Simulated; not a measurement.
## Single-point calculation, with input and output: ZnO (part 1 of 2)

System: ZnO (P4₂/mnm, 64 atoms in the cell).
Method: DFT PBE, scalar-relativistic, plane waves, PAW, no spin polarisation.

The structure derives from a Materials Project entry.

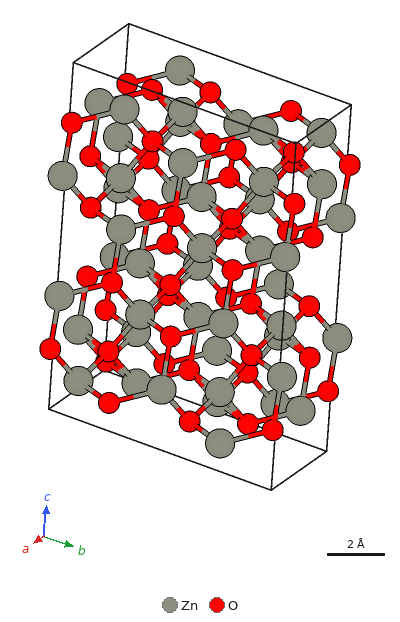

The structure (ball-and-stick view of the cell of the calculation, seen slightly off an axis). An atom can appear more than once, as a periodic image. Near neighbours in the periodic cell (some may lie outside the picture): Zn has 4 O at 1.94 to 2.01 Å; O has 4 Zn at 1.94 to 2.01 Å.

**Key numbers**

```csv
quantity,value
outcome,converged
space group (tolerance 0.01 Å),P4₂/mnm (136)
electrons treated,576
free energy,−124377.1417 eV
Fermi energy,7.186 eV
gap on the k-point mesh,0.81 eV
largest force (length of the vector),0.035 eV/Å
hardware,"8 threads of Arm Neoverse V1, 24 GiB of memory available, shared host"
wall time,26 s (CPU time 3.4 min)
peak memory,7.4 GiB
```

**Notes**

Warnings of the run: the structure was made exactly symmetric.

**The input**
```yaml
crystal:
  lattice:
    - [5.51757, 5.51757, -3.258779]
    - [-5.51757, 5.51757, 3.258779]
    - [5.51757, -5.51757, 9.776337]
  atoms:
    - { symbol: Zn, position: [0.181973, 0.170493, 0.170493] }
    - { symbol: Zn, position: [0.181973, 0.420493, 0.420493] }
    - { symbol: Zn, position: [0.681973, 0.670493, 0.170493] }
    - { symbol: Zn, position: [0.181973, 0.670493, 0.670493] }
    - { symbol: Zn, position: [0.181973, 0.920493, 0.920493] }
    - { symbol: Zn, position: [0.681973, 0.920493, 0.420493] }
    - { symbol: Zn, position: [0.681973, 0.170493, 0.670493] }
    - { symbol: Zn, position: [0.681973, 0.420493, 0.920493] }
    - { symbol: Zn, position: [0.818027, 0.329507, 0.329507] }
    - { symbol: Zn, position: [0.818027, 0.579507, 0.579507] }
    - { symbol: Zn, position: [0.318027, 0.829507, 0.329507] }
    - { symbol: Zn, position: [0.818027, 0.829507, 0.829507] }
    - { symbol: Zn, position: [0.818027, 0.079507, 0.079507] }
    - { symbol: Zn, position: [0.318027, 0.079507, 0.579507] }
    - { symbol: Zn, position: [0.318027, 0.329507, 0.829507] }
    - { symbol: Zn, position: [0.318027, 0.579507, 0.079507] }
    - { symbol: Zn, position: [0.5, 0.988521, 0.170493] }
    - { symbol: Zn, position: [0.5, 0.238521, 0.420493] }
    - { symbol: Zn, position: [0.0, 0.488521, 0.170493] }
    - { symbol: Zn, position: [0.5, 0.488521, 0.670493] }
    - { symbol: Zn, position: [0.5, 0.738521, 0.920493] }
    - { symbol: Zn, position: [0.0, 0.738521, 0.420493] }
    - { symbol: Zn, position: [0.0, 0.988521, 0.670493] }
    - { symbol: Zn, position: [0.0, 0.238521, 0.920493] }
    - { symbol: Zn, position: [0.5, 0.261479, 0.079507] }
    - { symbol: Zn, position: [0.5, 0.511479, 0.329507] }
    - { symbol: Zn, position: [0.0, 0.761479, 0.079507] }
    - { symbol: Zn, position: [0.5, 0.761479, 0.579507] }
    - { symbol: Zn, position: [0.5, 0.011479, 0.829507] }
    - { symbol: Zn, position: [0.0, 0.011479, 0.329507] }
    - { symbol: Zn, position: [0.0, 0.261479, 0.579507] }
    - { symbol: Zn, position: [0.0, 0.511479, 0.829507] }
    - { symbol: O, position: [0.5, 0.012064, 0.329312] }
    - { symbol: O, position: [0.5, 0.262064, 0.579312] }
    - { symbol: O, position: [0.0, 0.512064, 0.329312] }
    - { symbol: O, position: [0.5, 0.512064, 0.829312] }
    - { symbol: O, position: [0.5, 0.762064, 0.079312] }
    - { symbol: O, position: [0.0, 0.762064, 0.579312] }
    - { symbol: O, position: [0.0, 0.012064, 0.829312] }
    - { symbol: O, position: [0.0, 0.262064, 0.079312] }
    - { symbol: O, position: [0.5, 0.487936, 0.170688] }
    - { symbol: O, position: [0.5, 0.737936, 0.420688] }
    - { symbol: O, position: [0.0, 0.987936, 0.170688] }
    - { symbol: O, position: [0.5, 0.987936, 0.670688] }
    - { symbol: O, position: [0.5, 0.237936, 0.920688] }
    - { symbol: O, position: [0.0, 0.237936, 0.420688] }
    - { symbol: O, position: [0.0, 0.487936, 0.670688] }
    - { symbol: O, position: [0.0, 0.737936, 0.920688] }
    - { symbol: O, position: [0.682753, 0.170688, 0.170688] }
    - { symbol: O, position: [0.682753, 0.420688, 0.420688] }
    - { symbol: O, position: [0.182753, 0.670688, 0.170688] }
    - { symbol: O, position: [0.682753, 0.670688, 0.670688] }
    - { symbol: O, position: [0.682753, 0.920688, 0.920688] }
    - { symbol: O, position: [0.182753, 0.920688, 0.420688] }
    - { symbol: O, position: [0.182753, 0.170688, 0.670688] }
    - { symbol: O, position: [0.182753, 0.420688, 0.920688] }
    - { symbol: O, position: [0.317247, 0.079312, 0.079312] }
    - { symbol: O, position: [0.317247, 0.329312, 0.329312] }
    - { symbol: O, position: [0.817247, 0.579312, 0.079312] }
    - { symbol: O, position: [0.317247, 0.579312, 0.579312] }
    - { symbol: O, position: [0.317247, 0.829312, 0.829312] }
    - { symbol: O, position: [0.817247, 0.829312, 0.329312] }
    - { symbol: O, position: [0.817247, 0.079312, 0.579312] }
    - { symbol: O, position: [0.817247, 0.329312, 0.829312] }
basis:
  ecutwfc: 420
  fft_grid_basis: typed
kpoints:
  mp_grid: { grid: [2, 2, 2] }
hamiltonian:
  xc: pbe
  pseudopotentials: { kind: paw }
scf:
  occupations: { method: gaussian, width: 0.05 }
output:
  forces: true
  stress: false
  eigenvalues: true
  bader: false
  write_density: true
  volumetric_format: npy
```

Command:
```bash
dft run input.yaml --threads 8 --pin off --max-ram 16384MiB --backend cpu --events-out ev --progress --plain --runs-dir out
```

**The program's output**
```
Warning: the atoms were moved onto the symmetric positions of the space group found under crystal.symmetry.tolerance 1.0e-5 (fractional; no operation is sought that the atoms, as they stand in a round, miss by more than twice it, and no atom is moved by as much as it), and the run uses the moved positions. Before a round's move an operation carried an atom to 8.46e-6 Å from where it should land, the largest such distance. Atom 0 (counting from 0) moved farthest, by 4.23e-6 Å; the longest move in fractions of the cell, of whichever atom, is 0.05 of the tolerance, in 1 round. To run the atoms as typed, lower crystal.symmetry.tolerance until the operations that they miss are no longer found, or set crystal.symmetry.detect: false (a key that needs symmetry detection or time reversal refuses this as the deck is read). The positions used, in the order of the run's atom list: position: [0.18197250000000004, 0.170493, 0.170493]; position: [0.18197250000000004, 0.420493, 0.420493]; position: [0.6819725, 0.670493, 0.170493]; position: [0.18197250000000004, 0.670493, 0.670493]; position: [0.18197250000000004, 0.920493, 0.920493]; position: [0.6819725, 0.920493, 0.420493]; position: [0.6819725, 0.170493, 0.670493]; position: [0.6819725, 0.420493, 0.920493]; position: [0.8180275, 0.329507, 0.329507]; position: [0.8180275, 0.579507, 0.579507]; position: [0.31802749999999996, 0.829507, 0.329507]; position: [0.8180275, 0.829507, 0.829507]; position: [0.8180275, 0.079507, 0.079507]; position: [0.31802749999999996, 0.079507, 0.579507]; position: [0.31802749999999996, 0.329507, 0.829507]; position: [0.31802749999999996, 0.579507, 0.079507]; position: [0.5, 0.9885205, 0.170493]; position: [0.5, 0.2385205, 0.420493]; position: [0.0, 0.48852049999999997, 0.170493]; position: [0.5, 0.48852049999999997, 0.670493]; position: [0.5, 0.7385205, 0.920493]; position: [0.0, 0.7385205, 0.420493]; position: [0.0, 0.9885205, 0.670493]; position: [0.0, 0.2385205, 0.920493]; position: [0.5, 0.26147950000000003, 0.079507]; position: [0.5, 0.5114795, 0.329507]; position: [0.0, 0.7614795, 0.079507]; position: [0.5, 0.7614795, 0.579507]; position: [0.5, 0.01147950000000002, 0.829507]; position: [0.0, 0.01147950000000002, 0.329507]; position: [0.0, 0.26147950000000003, 0.579507]; position: [0.0, 0.5114795, 0.829507]; position: [0.5, 0.012064500000000013, 0.329312]; position: [0.5, 0.26206450000000003, 0.579312]; position: [0.0, 0.5120645, 0.329312]; position: [0.5, 0.5120645, 0.829312]; position: [0.5, 0.7620645, 0.079312]; position: [0.0, 0.7620645, 0.579312]; position: [0.0, 0.012064500000000013, 0.829312]; position: [0.0, 0.26206450000000003, 0.079312]; position: [0.5, 0.48793549999999997, 0.170688]; position: [0.5, 0.7379355, 0.420688]; position: [0.0, 0.9879355, 0.170688]; position: [0.5, 0.9879355, 0.670688]; position: [0.5, 0.23793549999999997, 0.920688]; position: [0.0, 0.23793549999999997, 0.420688]; position: [0.0, 0.48793549999999997, 0.670688]; position: [0.0, 0.7379355, 0.920688]; position: [0.6827525, 0.170688, 0.170688]; position: [0.6827525, 0.420688, 0.420688]; position: [0.18275249999999998, 0.670688, 0.170688]; position: [0.6827525, 0.670688, 0.670688]; position: [0.6827525, 0.920688, 0.920688]; position: [0.18275249999999998, 0.920688, 0.420688]; position: [0.18275249999999998, 0.170688, 0.670688]; position: [0.18275249999999998, 0.420688, 0.920688]; position: [0.3172475, 0.079312, 0.079312]; position: [0.3172475, 0.329312, 0.329312]; position: [0.8172475, 0.579312, 0.079312]; position: [0.3172475, 0.579312, 0.579312]; position: [0.3172475, 0.829312, 0.829312]; position: [0.8172475, 0.829312, 0.329312]; position: [0.8172475, 0.079312, 0.579312]; position: [0.8172475, 0.329312, 0.829312];
Engine: dft, aarch64-unknown-linux-gnu
Pseudopotentials: kind: paw
Pseudopotential: Zn, paw, valence charge 12, recommended cutoff 420 eV (normal), Zn.paw
Pseudopotential: O, paw, valence charge 6, recommended cutoff 420 eV (normal), O.paw
Functional definition: PBE
  parameter kappa = 0.804
  parameter beta = 0.06672455060314922
  exchange = pbe_x(kappa = kappa, mu = beta*pi^2/3)
  correlation = pbe_c(beta = beta)
Crystal: 64 atoms, lattice volume = 793.671 Å³
Basis set: ecut = 420 eV, 15551 PW (Γ), exchange–correlation on 120×120×180 points (8 copies of the dense FFT grid, shifted against one another)
Bands: 352, of which v1, the nominal top of the filled ones, is band 288 counted from 1 (287 counted from 0)
Symmetry: 32 space group operations
Space group: P42/mnm (ITA 136), of the structure as read, at distance tolerance 9.3e-5 Å
k-points: 6 of 8
Non-local potential: Zn, projectors of the file, l = 0: 2, l = 1: 2, l = 2: 3, l = 3: 1
Non-local potential: O, projectors of the file, l = 0: 2, l = 1: 2, l = 2: 1
PAW form: soft (Blöchl's): semilocal exchange-correlation on the pseudo side does not see the compensation charge
PAW one-centre angular grid: Zn, 590 points (default); XC on 64 Gauss nodes
PAW one-centre angular grid: O, 110 points (default); XC on 64 Gauss nodes
Initial density: superposition of atomic densities (neutral atoms: chi_scale 0, normalization atom), corrected by the library's trained network
Initial wavefunctions: pseudopotential atomic-orbital guess
Functional: x = pbe(κ = 0.804, μ = 0.2195149727645171), c = pbe(β = 0.06672455060314922)
SCF iter   1: F=—  HF=-124377.127198 eV  |F-HF|=—  |Δ(HF+E_count)|=         —  Δρ=1.41e-3  dr2=8.49e-3  ethr=1.77e-3  ⟨swp⟩=6.0  Hψ=8126  notcnv=0  defer=13
preconditioner: auto → Resta (q_TF=auto, 2.586 Å⁻¹)  ε∞=7.3  [insulator: Δε(μ)=0.821 eV  Ē_g=12.563 eV  σ=0.050 eV  W_gap=1.00  n_scr=238 (ndim 8)  ℏωp=31.6 eV  f_vac=0.067  D(μ)=0.00/eV (n_scr^D=0)  ε∞_Penn≈7.3]
SCF iter   2: F=—  HF=-124377.140065 eV  |F-HF|=—  |Δ(HF+E_count)|=   1.29e-2  Δρ=5.33e-4  dr2=1.08e-3  ethr=1.47e-6  ⟨swp⟩=2.8  Hψ=4488  notcnv=0  defer=136
SCF iter   3: F=—  HF=-124377.140942 eV  |F-HF|=—  |Δ(HF+E_count)|=   8.77e-4  Δρ=3.94e-4  dr2=9.76e-4  ethr=1.87e-7  ⟨swp⟩=2.0  Hψ=3295  notcnv=0  defer=86
automatic band count: iteration 3 solves 333 bands in place of 352: the levels show a gap, and the empty bands left out lie too high to hold charge; the band table lists the bands solved (type scf.n_extra_bands for more)
SCF iter   4: F=—  HF=-124377.141326 eV  |F-HF|=—  |Δ(HF+E_count)|=   3.84e-4  Δρ=1.46e-4  dr2=1.41e-4  ethr=1.69e-7  ⟨swp⟩=2.5  Hψ=3376  notcnv=0  defer=86
SCF iter   5: F=—  HF=-124377.141278 eV  |F-HF|=—  |Δ(HF+E_count)|=   4.75e-5  Δρ=4.79e-5  dr2=1.79e-5  ethr=2.45e-8  ⟨swp⟩=2.0  Hψ=3116  notcnv=0  defer=86
SCF iter   6: F=—  HF=-124377.141695 eV  |F-HF|=—  |Δ(HF+E_count)|=   4.16e-4  Δρ=2.47e-5  dr2=4.33e-6  ethr=3.11e-9  ⟨swp⟩=2.0  Hψ=3456  notcnv=0  defer=86
SCF iter   7: F=—  HF=-124377.141694 eV  |F-HF|=—  |Δ(HF+E_count)|=   2.78e-7  Δρ=5.77e-6  dr2=2.67e-7  ethr=7.52e-10  ⟨swp⟩=2.0  Hψ=3465  notcnv=0  defer=86
SCF iter   8: F=-124377.141695 eV  HF=-124377.141695 eV  |F-HF|=5.84e-9  |Δ(HF+E_count)|=   3.29e-7  Δρ=2.17e-6  dr2=3.69e-8  ethr=1.74e-11  ⟨swp⟩=9.2  Hψ=8410  notcnv=0
SCF 1 converged in 8 iterations: F = -124377.141695 eV  dr2 = 3.69e-8
  greatest PAW one-centre occupation: 0.987 electrons in one spin orbital (limit 2), on the Zn atom at site 23 (counted from 0), in its partial waves of l = 2
```

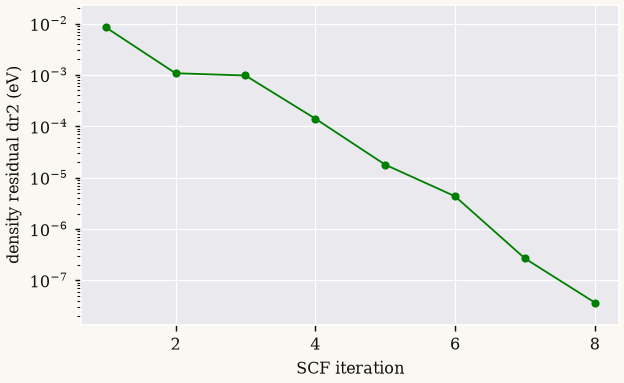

Convergence of the self-consistent field: density residual dr2 against the SCF iteration. The residual falls at every step.

```
SCF converged after 8 iterations
Free energy (F): -124377.141695 eV
Harris-Foulkes:  -124377.141695 eV  (|F-HF|=5.84e-9)
Internal energy: -124377.141695 eV  (E = F + TS)
E sigma→0 (E₀):  -124377.141695 eV
Fermi energy:    7.186494 eV
--- Per-component energies (eV) ---
  E_band       = 762.605545
  E_kinetic    = 9791.640177
  E_local      = -66593.738285  (includes V_loc(G=0)·N_el)
  E_nonlocal   = 21366.293480
  E_hartree    = 27452.621926
  E_xc         = -6719.772928
  E_vxc        = -4637.995925  (∫ρ·V_xc dr)
  E_paw        = -63687.384062  (= ΣΔE_a)
  E_vpaw       = -14068.907194  (= ΣTr[D̂ρ^β])
  E_aug_tail   = 0.066062  (compensation charges beyond the density's cutoff)
  E_ewald      = -45986.868063
  E_smearing   = -0.000000  (= −TS)
  E_closure    = -0.000000  (closes the sum)
  Σ components = -124377.141695   (vs F -124377.141695, Δ=0.00e0)
--- Forces (eV/Å), atoms counted from 1 ---
  atom   1  Zn     0.02499050     0.02510338    -0.00017071
  atom   2  Zn     0.02499050     0.02510338    -0.00017071
  atom   3  Zn     0.02499050     0.02510338    -0.00017071
  atom   4  Zn     0.02499050     0.02510338    -0.00017071
  atom   5  Zn     0.02499050     0.02510338    -0.00017071
  atom   6  Zn     0.02499050     0.02510338    -0.00017071
  atom   7  Zn     0.02499050     0.02510338    -0.00017071
  atom   8  Zn     0.02499050     0.02510338    -0.00017071
  atom   9  Zn    -0.02499050    -0.02510338     0.00017071
  atom  10  Zn    -0.02499050    -0.02510338     0.00017071
  atom  11  Zn    -0.02499050    -0.02510338     0.00017071
  atom  12  Zn    -0.02499050    -0.02510338     0.00017071
  atom  13  Zn    -0.02499050    -0.02510338     0.00017071
  atom  14  Zn    -0.02499050    -0.02510338     0.00017071
  atom  15  Zn    -0.02499050    -0.02510338     0.00017071
  atom  16  Zn    -0.02499050    -0.02510338     0.00017071
  atom  17  Zn     0.02499050    -0.02510338    -0.00017071
  atom  18  Zn     0.02499050    -0.02510338    -0.00017071
  atom  19  Zn     0.02499050    -0.02510338    -0.00017071
  atom  20  Zn     0.02499050    -0.02510338    -0.00017071
  atom  21  Zn     0.02499050    -0.02510338    -0.00017071
  atom  22  Zn     0.02499050    -0.02510338    -0.00017071
  atom  23  Zn     0.02499050    -0.02510338    -0.00017071
  atom  24  Zn     0.02499050    -0.02510338    -0.00017071
  atom  25  Zn    -0.02499050     0.02510338     0.00017071
  atom  26  Zn    -0.02499050     0.02510338     0.00017071
  atom  27  Zn    -0.02499050     0.02510338     0.00017071
  atom  28  Zn    -0.02499050     0.02510338     0.00017071
  atom  29  Zn    -0.02499050     0.02510338     0.00017071
  atom  30  Zn    -0.02499050     0.02510338     0.00017071
  atom  31  Zn    -0.02499050     0.02510338     0.00017071
  atom  32  Zn    -0.02499050     0.02510338     0.00017071
  atom  33  O     -0.00749034     0.00758115     0.00003203
  atom  34  O     -0.00749034     0.00758115     0.00003203
  atom  35  O     -0.00749034     0.00758115     0.00003203
  atom  36  O     -0.00749034     0.00758115     0.00003203
  atom  37  O     -0.00749034     0.00758115     0.00003203
  atom  38  O     -0.00749034     0.00758115     0.00003203
  atom  39  O     -0.00749034     0.00758115     0.00003203
  atom  40  O     -0.00749034     0.00758115     0.00003203
  atom  41  O      0.00749034    -0.00758115    -0.00003203
  atom  42  O      0.00749034    -0.00758115    -0.00003203
  atom  43  O      0.00749034    -0.00758115    -0.00003203
  atom  44  O      0.00749034    -0.00758115    -0.00003203
  atom  45  O      0.00749034    -0.00758115    -0.00003203
  atom  46  O      0.00749034    -0.00758115    -0.00003203
  atom  47  O      0.00749034    -0.00758115    -0.00003203
  atom  48  O      0.00749034    -0.00758115    -0.00003203
  atom  49  O      0.00749034     0.00758115    -0.00003203
  atom  50  O      0.00749034     0.00758115    -0.00003203
  atom  51  O      0.00749034     0.00758115    -0.00003203
  atom  52  O      0.00749034     0.00758115    -0.00003203
  atom  53  O      0.00749034     0.00758115    -0.00003203
  atom  54  O      0.00749034     0.00758115    -0.00003203
  atom  55  O      0.00749034     0.00758115    -0.00003203
  atom  56  O      0.00749034     0.00758115    -0.00003203
  atom  57  O     -0.00749034    -0.00758115     0.00003203
  atom  58  O     -0.00749034    -0.00758115     0.00003203
  atom  59  O     -0.00749034    -0.00758115     0.00003203
  atom  60  O     -0.00749034    -0.00758115     0.00003203
```
